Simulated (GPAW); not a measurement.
# TaN: what the fields show

```xyz
2
Lattice="2.9380 0.0000 0.0000 -1.4690 2.5444 0.0000 0.0000 0.0000 2.8830" Properties=species:S:1:pos:R:3 pbc="T T T"
Ta    0.0000    0.0000    1.4415
N     1.4690    0.8481    0.0000
```

Space group P-6m2; computed pressure about 8 GPa in this cell.

All numbers below come from Kohn-Sham DFT of a periodic cell, RPBE, GPAW PAW data sets (gpaw-data 1.2.1) in GPAW 26.7.0.

The density is the valence pseudo-density of a PAW calculation; it isn't the true density close to the nuclei.

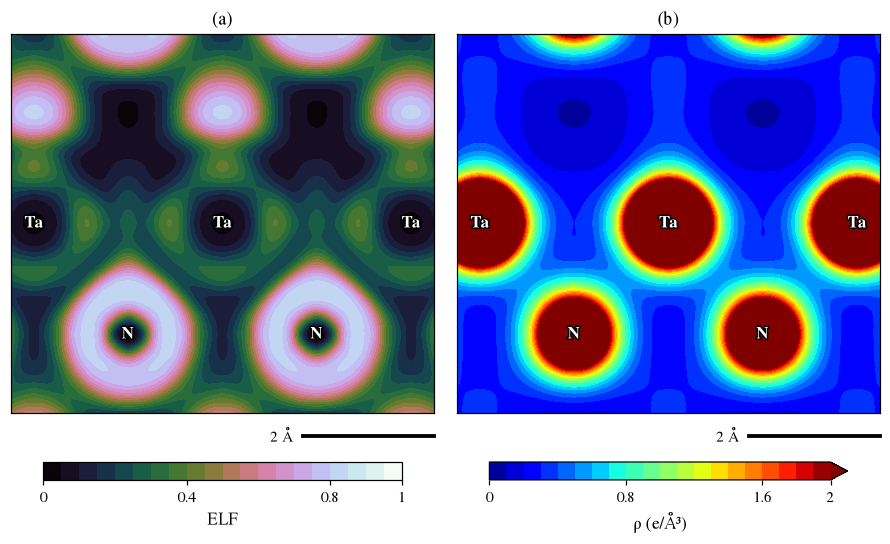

Figure 1. (a) ELF; (b) valence charge density (pseudo) on the (110) plane of the conventional cell.

Describe what can be read from this map.

Answer. The section cuts through Ta and N sites. Ta–N (2.23 Å): ρ at the midpoint is about 0.54 e/Å³; the ELF peaks at about 0.80 in the valence shell of N, 0.6 Å from its nucleus, and is about 0.25 at the midpoint; no shared electron pair shows on this line. Ta–Ta (2.88 Å): the density is about 0.3 e/Å³ at the midpoint; the ELF is about 0.25 at the midpoint: no localised pair shows between them. Between the atoms the lowest density in this plane is 0.09 e/Å³. The ELF has a maximum of about 0.80 in the space between the atoms, on no atom or two-centre bond.

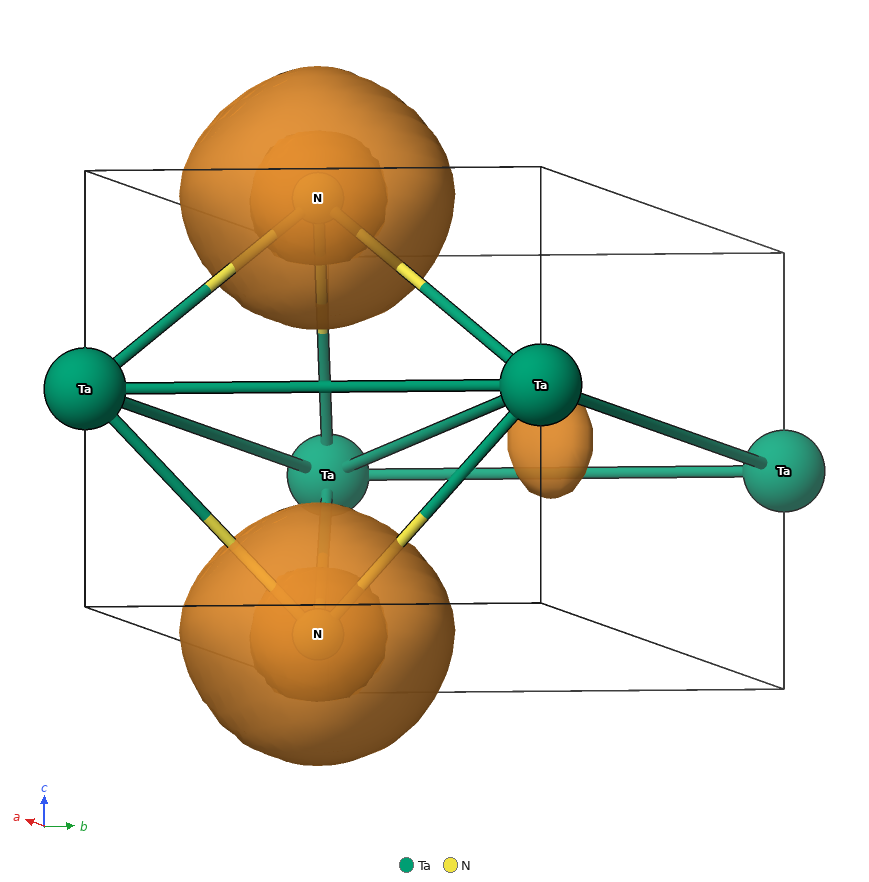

Figure 2. Isosurface of the ELF at 0.7 (orange), seen at an oblique angle. Only the valence region is drawn (cores and ρ < 0.01 e/Å³ removed). Sticks mark near contacts.

Describe the localisation domains.

Answer. At this value the surface marks out one region wrapped around N (its valence shell) and one pocket between the atoms, centred on no nucleus (multi-centre or interstitial), counted in one cell of 2 atoms. Regions shared between cells count once.

The GPAW run behind this (2 atoms in its input) took 6.3 s (wall time) on one thread of Arm Neoverse V2. The host was shared with other jobs, which can slow a run.
